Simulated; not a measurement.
CH5BF2O: molecular dynamics (part 1 of 3)

The run: molecular dynamics of CH5BF2O. Method and program: RKS B3LYP-D4/def2-SVPD.

Figures and captions count atoms from 1; the log counts them from 0 in places.

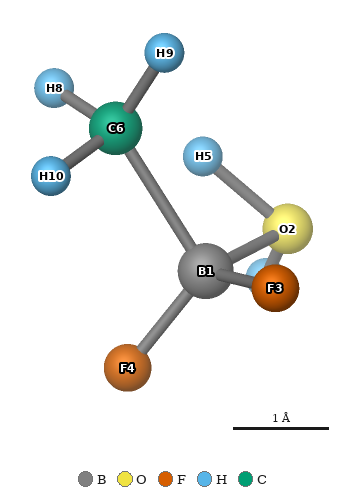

*The input geometry (ball-and-stick view, seen at a tilt; atoms are numbered from 1 in the order of the input).*

## Input
```yaml
crystal:
  periodic: [false, false, false]
  atoms:
    - {symbol: B, position_ang: [-0.360629, -0.078443, -0.717968]}
    - {symbol: O, position_ang: [0.768334, 0.939805, -0.999151]}
    - {symbol: F, position_ang: [-0.251328, -1.178083, -1.481843]}
    - {symbol: F, position_ang: [-1.566073, 0.548039, -0.714127]}
    - {symbol: H, position_ang: [0.681962, 0.483019, 0.142679]}
    - {symbol: C, position_ang: [0.104201, -0.501811, 0.953689]}
    - {symbol: H, position_ang: [0.395738, 1.824478, -1.090958]}
    - {symbol: H, position_ang: [0.161797, 0.214755, 1.780674]}
    - {symbol: H, position_ang: [0.911044, -1.229908, 1.028440]}
    - {symbol: H, position_ang: [-0.845046, -1.021750, 1.098564]}
basis:
  gaussian: {orbitals: def2-SVPD}
hamiltonian: {xc: {name: B3LYP}, dispersion: d4}
md: {n_steps: 80, timestep: 0.5, temperature: 700, ensemble: nvt_langevin, seed: 549, friction: 0.002, initial_velocities: maxwell_boltzmann}
```

Command:
```bash
dft run in.yaml --threads 4 --pin off --events-out ev --progress --plain --max-ram 9574MiB
```

## The program's output
```
Functional definition: B3LYP
  name "B3LYP"
  cite "Stephens, Devlin, Chabalowski & Frisch, J. Phys. Chem. 98, 11623 (1994) doi:10.1021/j100096a001"
  cite "Becke, Phys. Rev. A 38, 3098 (1988) doi:10.1103/PhysRevA.38.3098"
  cite "Lee, Yang & Parr, Phys. Rev. B 37, 785 (1988) doi:10.1103/PhysRevB.37.785"
  cite "Vosko, Wilk & Nusair, Can. J. Phys. 58, 1200 (1980) doi:10.1139/p80-159"
  parameter a0 = 0.2
  parameter ax = 0.72
  parameter ac = 0.81
  exchange = (1 - a0 - ax)*slater_x + ax*b88_x + a0*exact_x
  correlation = (1 - ac)*vwn_rpa_c + ac*lyp_c
1203 factors; their error is unknown
mean field evaluation 1: about -9263.7475 eV, gradient 6.7e1 eV
mean field evaluation 2: about -9257.2544 eV, gradient 9.1e1 eV
mean field evaluation 4: about -9271.8804 eV, gradient 3.0e0 eV
mean field evaluation 8: about -9271.8957 eV, gradient 3.7e-2 eV
mean field evaluation 16: about -9271.9106 eV, gradient 4.6e-5 eV
mean field -9271.91055601 eV, -340.7364282065 hartree, gradient 4.6e-5 eV, S^2 0.000000; 0 other end points of the search recorded, 0 dependent functions left out
the calculation of the forces begins
reference -9271.91082155 eV, -340.7364379651 hartree; 21, 21 occupied and 128, 128 virtual orbitals, 1203 factors
md step     0: t =     0.00 fs  T =   630.0 K  F+E_penalty+E_count = -9272.14048299 eV  E_kin = 0.814338 eV  (27 SCF iters)
these checks for a lower state are left out or cut short: starts, cluster_reference, orbital_swaps, neighbouring_geometries, increment
1203 factors; their error is unknown
mean field -9271.89752044 eV, -340.7359491584 hartree, gradient 2.2e-5 eV, S^2 0.000000; 0 other end points of the search recorded, 0 dependent functions left out
the calculation of the forces begins
reference -9271.89778663 eV, -340.7359589408 hartree; 21, 21 occupied and 128, 128 virtual orbitals, 1203 factors
md step     1: t =     0.50 fs  T =   632.5 K  F+E_penalty+E_count = -9272.12715662 eV  E_kin = 0.817563 eV  (33 SCF iters, 3 dispersion substeps)
[... from here on the SCF iterations and repeated set-up lines of each step are left out, up to the last step ...]
md step     2: t =     1.00 fs  T =   599.0 K  F+E_penalty+E_count = -9272.08874844 eV  E_kin = 0.774330 eV  (33 SCF iters, 3 dispersion substeps)
md step     3: t =     1.50 fs  T =   550.9 K  F+E_penalty+E_count = -9272.03479854 eV  E_kin = 0.712117 eV  (33 SCF iters, 3 dispersion substeps)
md step     4: t =     2.00 fs  T =   503.0 K  F+E_penalty+E_count = -9271.97871302 eV  E_kin = 0.650177 eV  (32 SCF iters, 3 dispersion substeps)
md step     5: t =     2.50 fs  T =   475.3 K  F+E_penalty+E_count = -9271.93272464 eV  E_kin = 0.614364 eV  (32 SCF iters, 3 dispersion substeps)
md step     6: t =     3.00 fs  T =   452.1 K  F+E_penalty+E_count = -9271.90193894 eV  E_kin = 0.584409 eV  (32 SCF iters, 3 dispersion substeps)
md step     7: t =     3.50 fs  T =   422.9 K  F+E_penalty+E_count = -9271.88726294 eV  E_kin = 0.546661 eV  (32 SCF iters, 3 dispersion substeps)
md step     8: t =     4.00 fs  T =   425.0 K  F+E_penalty+E_count = -9271.88726699 eV  E_kin = 0.549308 eV  (32 SCF iters, 3 dispersion substeps)
md step     9: t =     4.50 fs  T =   421.0 K  F+E_penalty+E_count = -9271.89569836 eV  E_kin = 0.544131 eV  (33 SCF iters, 3 dispersion substeps)
md step    10: t =     5.00 fs  T =   426.3 K  F+E_penalty+E_count = -9271.90510925 eV  E_kin = 0.550972 eV  (33 SCF iters, 3 dispersion substeps)
md step    11: t =     5.50 fs  T =   424.1 K  F+E_penalty+E_count = -9271.91272850 eV  E_kin = 0.548182 eV  (33 SCF iters, 3 dispersion substeps)
md step    12: t =     6.00 fs  T =   438.3 K  F+E_penalty+E_count = -9271.92363372 eV  E_kin = 0.566602 eV  (33 SCF iters, 3 dispersion substeps)
md step    13: t =     6.50 fs  T =   456.5 K  F+E_penalty+E_count = -9271.94666191 eV  E_kin = 0.590020 eV  (33 SCF iters, 3 dispersion substeps)
md step    14: t =     7.00 fs  T =   490.7 K  F+E_penalty+E_count = -9271.99302178 eV  E_kin = 0.634260 eV  (33 SCF iters, 3 dispersion substeps)
md step    15: t =     7.50 fs  T =   558.2 K  F+E_penalty+E_count = -9272.06818214 eV  E_kin = 0.721542 eV  (33 SCF iters, 3 dispersion substeps)
md step    16: t =     8.00 fs  T =   633.0 K  F+E_penalty+E_count = -9272.16577660 eV  E_kin = 0.818152 eV  (30 SCF iters, 3 dispersion substeps)
md step    17: t =     8.50 fs  T =   732.8 K  F+E_penalty+E_count = -9272.26709598 eV  E_kin = 0.947247 eV  (33 SCF iters, 3 dispersion substeps)
md step    18: t =     9.00 fs  T =   785.7 K  F+E_penalty+E_count = -9272.34688392 eV  E_kin = 1.015647 eV  (32 SCF iters, 3 dispersion substeps)
md step    19: t =     9.50 fs  T =   823.0 K  F+E_penalty+E_count = -9272.38536804 eV  E_kin = 1.063836 eV  (32 SCF iters, 3 dispersion substeps)
md step    20: t =    10.00 fs  T =   810.3 K  F+E_penalty+E_count = -9272.37518496 eV  E_kin = 1.047380 eV  (32 SCF iters, 3 dispersion substeps)
md step    21: t =    10.50 fs  T =   778.0 K  F+E_penalty+E_count = -9272.32359576 eV  E_kin = 1.005670 eV  (32 SCF iters, 3 dispersion substeps)
md step    22: t =    11.00 fs  T =   740.6 K  F+E_penalty+E_count = -9272.26000391 eV  E_kin = 0.957306 eV  (32 SCF iters, 3 dispersion substeps)
md step    23: t =    11.50 fs  T =   725.6 K  F+E_penalty+E_count = -9272.23523786 eV  E_kin = 0.937937 eV  (32 SCF iters, 3 dispersion substeps)
md step    24: t =    12.00 fs  T =   770.8 K  F+E_penalty+E_count = -9272.29003084 eV  E_kin = 0.996349 eV  (32 SCF iters, 3 dispersion substeps)
md step    25: t =    12.50 fs  T =   868.4 K  F+E_penalty+E_count = -9272.42401552 eV  E_kin = 1.122524 eV  (32 SCF iters, 3 dispersion substeps)
md step    26: t =    13.00 fs  T =   987.1 K  F+E_penalty+E_count = -9272.58894298 eV  E_kin = 1.275982 eV  (32 SCF iters, 3 dispersion substeps)
md step    27: t =    13.50 fs  T =  1088.1 K  F+E_penalty+E_count = -9272.72532824 eV  E_kin = 1.406474 eV  (32 SCF iters, 3 dispersion substeps)
md step    28: t =    14.00 fs  T =  1133.9 K  F+E_penalty+E_count = -9272.79541966 eV  E_kin = 1.465739 eV  (32 SCF iters, 3 dispersion substeps)
md step    29: t =    14.50 fs  T =  1142.3 K  F+E_penalty+E_count = -9272.79814354 eV  E_kin = 1.476569 eV  (32 SCF iters, 3 dispersion substeps)
md step    30: t =    15.00 fs  T =  1125.8 K  F+E_penalty+E_count = -9272.76115226 eV  E_kin = 1.455170 eV  (31 SCF iters, 3 dispersion substeps)
md step    31: t =    15.50 fs  T =  1071.0 K  F+E_penalty+E_count = -9272.71755192 eV  E_kin = 1.384330 eV  (32 SCF iters, 3 dispersion substeps)
md step    32: t =    16.00 fs  T =  1053.0 K  F+E_penalty+E_count = -9272.69253851 eV  E_kin = 1.361082 eV  (32 SCF iters, 3 dispersion substeps)
md step    33: t =    16.50 fs  T =  1058.0 K  F+E_penalty+E_count = -9272.69438038 eV  E_kin = 1.367514 eV  (32 SCF iters, 3 dispersion substeps)
md step    34: t =    17.00 fs  T =  1092.1 K  F+E_penalty+E_count = -9272.72211740 eV  E_kin = 1.411663 eV  (32 SCF iters, 3 dispersion substeps)
md step    35: t =    17.50 fs  T =  1126.9 K  F+E_penalty+E_count = -9272.76849298 eV  E_kin = 1.456691 eV  (29 SCF iters, 3 dispersion substeps)
md step    36: t =    18.00 fs  T =  1167.2 K  F+E_penalty+E_count = -9272.83327731 eV  E_kin = 1.508721 eV  (32 SCF iters, 3 dispersion substeps)
md step    37: t =    18.50 fs  T =  1197.3 K  F+E_penalty+E_count = -9272.92063687 eV  E_kin = 1.547660 eV  (32 SCF iters, 3 dispersion substeps)
md step    38: t =    19.00 fs  T =  1272.8 K  F+E_penalty+E_count = -9273.03309595 eV  E_kin = 1.645201 eV  (32 SCF iters, 3 dispersion substeps)
md step    39: t =    19.50 fs  T =  1362.1 K  F+E_penalty+E_count = -9273.16349825 eV  E_kin = 1.760606 eV  (32 SCF iters, 3 dispersion substeps)
md step    40: t =    20.00 fs  T =  1455.6 K  F+E_penalty+E_count = -9273.28943199 eV  E_kin = 1.881554 eV  (32 SCF iters, 3 dispersion substeps)
md step    41: t =    20.50 fs  T =  1517.3 K  F+E_penalty+E_count = -9273.38138715 eV  E_kin = 1.961282 eV  (32 SCF iters, 3 dispersion substeps)
md step    42: t =    21.00 fs  T =  1562.8 K  F+E_penalty+E_count = -9273.41647222 eV  E_kin = 2.020125 eV  (32 SCF iters, 3 dispersion substeps)
md step    43: t =    21.50 fs  T =  1546.4 K  F+E_penalty+E_count = -9273.39409262 eV  E_kin = 1.998851 eV  (32 SCF iters, 3 dispersion substeps)
md step    44: t =    22.00 fs  T =  1528.3 K  F+E_penalty+E_count = -9273.34976776 eV  E_kin = 1.975516 eV  (31 SCF iters, 3 dispersion substeps)
md step    45: t =    22.50 fs  T =  1528.2 K  F+E_penalty+E_count = -9273.33733913 eV  E_kin = 1.975386 eV  (31 SCF iters, 3 dispersion substeps)
md step    46: t =    23.00 fs  T =  1567.4 K  F+E_penalty+E_count = -9273.39633372 eV  E_kin = 2.026019 eV  (31 SCF iters, 3 dispersion substeps)
md step    47: t =    23.50 fs  T =  1636.9 K  F+E_penalty+E_count = -9273.51876935 eV  E_kin = 2.115894 eV  (31 SCF iters, 3 dispersion substeps)
md step    48: t =    24.00 fs  T =  1732.7 K  F+E_penalty+E_count = -9273.65490587 eV  E_kin = 2.239737 eV  (31 SCF iters, 3 dispersion substeps)
md step    49: t =    24.50 fs  T =  1812.7 K  F+E_penalty+E_count = -9273.75832153 eV  E_kin = 2.343159 eV  (31 SCF iters, 3 dispersion substeps)
md step    50: t =    25.00 fs  T =  1837.3 K  F+E_penalty+E_count = -9273.80332111 eV  E_kin = 2.374952 eV  (31 SCF iters, 3 dispersion substeps)
md step    51: t =    25.50 fs  T =  1834.2 K  F+E_penalty+E_count = -9273.78561499 eV  E_kin = 2.370927 eV  (32 SCF iters, 3 dispersion substeps)
md step    52: t =    26.00 fs  T =  1759.9 K  F+E_penalty+E_count = -9273.72207849 eV  E_kin = 2.274819 eV  (32 SCF iters, 3 dispersion substeps)
md step    53: t =    26.50 fs  T =  1642.4 K  F+E_penalty+E_count = -9273.63798429 eV  E_kin = 2.122912 eV  (33 SCF iters, 3 dispersion substeps)
md step    54: t =    27.00 fs  T =  1581.2 K  F+E_penalty+E_count = -9273.55679004 eV  E_kin = 2.043828 eV  (31 SCF iters, 3 dispersion substeps)
md step    55: t =    27.50 fs  T =  1530.6 K  F+E_penalty+E_count = -9273.50079371 eV  E_kin = 1.978475 eV  (33 SCF iters, 3 dispersion substeps)
md step    56: t =    28.00 fs  T =  1496.9 K  F+E_penalty+E_count = -9273.48316420 eV  E_kin = 1.934841 eV  (32 SCF iters, 3 dispersion substeps)
md step    57: t =    28.50 fs  T =  1506.1 K  F+E_penalty+E_count = -9273.51094724 eV  E_kin = 1.946733 eV  (32 SCF iters, 3 dispersion substeps)
md step    58: t =    29.00 fs  T =  1558.9 K  F+E_penalty+E_count = -9273.58272657 eV  E_kin = 2.015004 eV  (32 SCF iters, 3 dispersion substeps)
md step    59: t =    29.50 fs  T =  1641.3 K  F+E_penalty+E_count = -9273.68527897 eV  E_kin = 2.121599 eV  (33 SCF iters, 3 dispersion substeps)
md step    60: t =    30.00 fs  T =  1740.0 K  F+E_penalty+E_count = -9273.80374316 eV  E_kin = 2.249077 eV  (33 SCF iters, 3 dispersion substeps)
md step    61: t =    30.50 fs  T =  1832.0 K  F+E_penalty+E_count = -9273.91769651 eV  E_kin = 2.368053 eV  (33 SCF iters, 3 dispersion substeps)
md step    62: t =    31.00 fs  T =  1897.1 K  F+E_penalty+E_count = -9274.00328590 eV  E_kin = 2.452137 eV  (33 SCF iters, 3 dispersion substeps)
md step    63: t =    31.50 fs  T =  1924.6 K  F+E_penalty+E_count = -9274.04128807 eV  E_kin = 2.487675 eV  (31 SCF iters, 3 dispersion substeps)
md step    64: t =    32.00 fs  T =  1893.4 K  F+E_penalty+E_count = -9274.02751835 eV  E_kin = 2.447386 eV  (31 SCF iters, 3 dispersion substeps)
md step    65: t =    32.50 fs  T =  1858.7 K  F+E_penalty+E_count = -9273.97794402 eV  E_kin = 2.402542 eV  (32 SCF iters, 3 dispersion substeps)
md step    66: t =    33.00 fs  T =  1805.7 K  F+E_penalty+E_count = -9273.92550133 eV  E_kin = 2.334065 eV  (32 SCF iters, 3 dispersion substeps)
md step    67: t =    33.50 fs  T =  1827.7 K  F+E_penalty+E_count = -9273.91735014 eV  E_kin = 2.362463 eV  (32 SCF iters, 3 dispersion substeps)
md step    68: t =    34.00 fs  T =  1890.6 K  F+E_penalty+E_count = -9273.97890604 eV  E_kin = 2.443739 eV  (32 SCF iters, 3 dispersion substeps)
md step    69: t =    34.50 fs  T =  1948.9 K  F+E_penalty+E_count = -9274.08482349 eV  E_kin = 2.519150 eV  (32 SCF iters, 3 dispersion substeps)
md step    70: t =    35.00 fs  T =  2023.7 K  F+E_penalty+E_count = -9274.18565044 eV  E_kin = 2.615809 eV  (32 SCF iters, 3 dispersion substeps)
md step    71: t =    35.50 fs  T =  2074.1 K  F+E_penalty+E_count = -9274.23924572 eV  E_kin = 2.681005 eV  (32 SCF iters, 3 dispersion substeps)
md step    72: t =    36.00 fs  T =  2031.3 K  F+E_penalty+E_count = -9274.23156801 eV  E_kin = 2.625643 eV  (32 SCF iters, 3 dispersion substeps)
md step    73: t =    36.50 fs  T =  1992.9 K  F+E_penalty+E_count = -9274.17732989 eV  E_kin = 2.575993 eV  (32 SCF iters, 3 dispersion substeps)
md step    74: t =    37.00 fs  T =  1933.5 K  F+E_penalty+E_count = -9274.09896702 eV  E_kin = 2.499278 eV  (29 SCF iters, 3 dispersion substeps)
md step    75: t =    37.50 fs  T =  1870.8 K  F+E_penalty+E_count = -9274.01152321 eV  E_kin = 2.418164 eV  (32 SCF iters, 3 dispersion substeps)
md step    76: t =    38.00 fs  T =  1797.6 K  F+E_penalty+E_count = -9273.92618622 eV  E_kin = 2.323546 eV  (32 SCF iters, 3 dispersion substeps)
md step    77: t =    38.50 fs  T =  1762.4 K  F+E_penalty+E_count = -9273.85260782 eV  E_kin = 2.278019 eV  (31 SCF iters, 3 dispersion substeps)
md step    78: t =    39.00 fs  T =  1720.7 K  F+E_penalty+E_count = -9273.79340287 eV  E_kin = 2.224183 eV  (32 SCF iters, 3 dispersion substeps)
md step    79: t =    39.50 fs  T =  1703.9 K  F+E_penalty+E_count = -9273.75396836 eV  E_kin = 2.202486 eV  (32 SCF iters, 3 dispersion substeps)
these checks for a lower state are left out or cut short: starts, cluster_reference, orbital_swaps, neighbouring_geometries, increment
1203 factors; their error is unknown
mean field -9273.54673907 eV, -340.7965568250 hartree, gradient 6.5e-6 eV, S^2 0.000000; 0 other end points of the search recorded, 0 dependent functions left out
the calculation of the forces begins
reference -9273.54701653 eV, -340.7965670216 hartree; 21, 21 occupied and 128, 128 virtual orbitals, 1203 factors
1203 factors; their error is unknown
mean field -9273.54673907 eV, -340.7965568250 hartree, gradient 8.0e-6 eV, S^2 0.000000; 1 other end points of the search recorded, 0 dependent functions left out
the calculation of the forces begins
reference -9273.54701653 eV, -340.7965670216 hartree; 21, 21 occupied and 128, 128 virtual orbitals, 1203 factors
md step    80: t =    40.00 fs  T =  1679.8 K  F+E_penalty+E_count = -9273.74038741 eV  E_kin = 2.171365 eV  (29 SCF iters, 3 dispersion substeps)
```

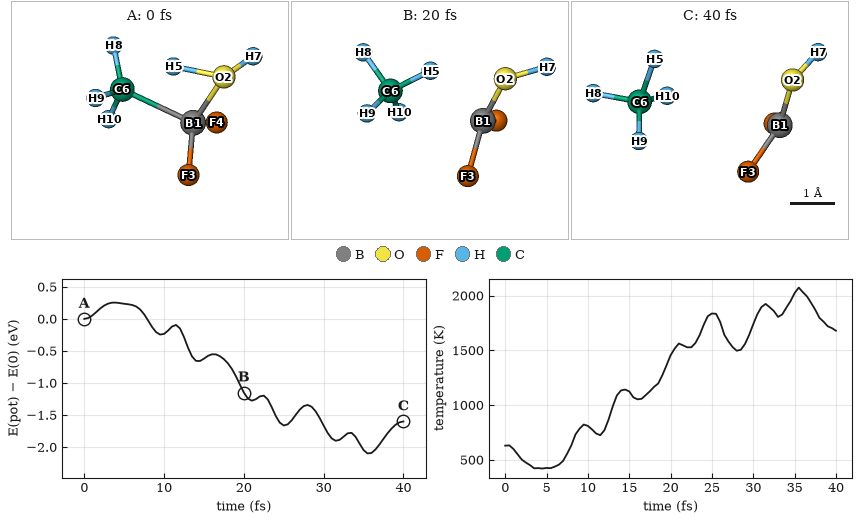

*Frames of the molecular dynamics (ball-and-stick, seen at a tilt) above the curves, on which the letters mark them.*

The trajectory kept here has 81 frames over 40 fs. The temperature starts at 630 K, ranges from 421 to 2074 K and averages 1744 K over the second half. The potential energy ends 1.600 eV below its first value. After an unweighted best fit of the last frame on the first, the root-mean-square displacement is 0.86 Å.

```
Total energy: -9273.74066488 eV, -340.8036834670 hartree
Atom 0 at    -0.404941     0.104856    -1.391652 Å, force    -0.192721    -1.681931     3.020734 eV/Å
Atom 1 at     0.648913     0.885989    -1.680683 Å, force    -0.469105    -0.974007    -0.684095 eV/Å
Atom 2 at    -0.278032    -1.228532    -1.198716 Å, force     0.638063     0.487414    -1.266008 eV/Å
Atom 3 at    -1.543655     0.480905    -0.769873 Å, force     0.029904     1.087094    -1.161862 eV/Å
Atom 4 at     1.023262     0.286705     1.508130 Å, force    -2.220752    -2.134207     0.877611 eV/Å
Atom 5 at     0.087150    -0.494602     1.816498 Å, force     3.211055     2.049568     0.621820 eV/Å
Atom 6 at     0.411932     1.781294    -1.876634 Å, force    -0.045930     1.078032    -0.050385 eV/Å
Atom 7 at     0.151107    -0.640523     2.930570 Å, force     0.088144     0.152737    -0.779207 eV/Å
Atom 8 at     0.318160    -1.478852     1.337206 Å, force    -0.876432     0.853723    -0.086626 eV/Å
Atom 9 at    -0.803313     0.128635     1.634889 Å, force    -0.162227    -0.918424    -0.491983 eV/Å
Dipole moment:     0.019817     0.465759    -0.265360 e Å
```

## Trajectory as extended XYZ (Å, eV, eV/Å), 45 of the 81 frames kept, from step=0 to step=80
```
10
Properties=species:S:1:pos:R:3:forces:R:3 step=0 time_fs=0.0 energy=-9272.14048 temperature=630.0
B    -0.3606   -0.0784   -0.7180    0.1422  -0.0266   0.1286
O     0.7683    0.9398   -0.9992    0.0745   0.0026  -0.0860
F    -0.2513   -1.1781   -1.4818    0.0257  -0.3204  -0.2213
F    -1.5661    0.5480   -0.7141   -0.3212   0.1866  -0.0025
H     0.6820    0.4830    0.1427    0.0743  -0.0162   0.1501
C     0.1042   -0.5018    0.9537   -0.0025   0.0864  -0.1235
H     0.3957    1.8245   -1.0910   -0.0054   0.2154  -0.0591
H     0.1618    0.2148    1.7807    0.0109   0.1544   0.1680
H     0.9110   -1.2299    1.0284    0.1963  -0.1745   0.0195
H    -0.8450   -1.0217    1.0986   -0.1949  -0.1075   0.0262
```

Timing: a run of the calculation behind this (10 atoms in its input) took 2.8 min (wall time) on 4 threads of Arm Neoverse V1. The host was shared with other jobs. The program was a development build.
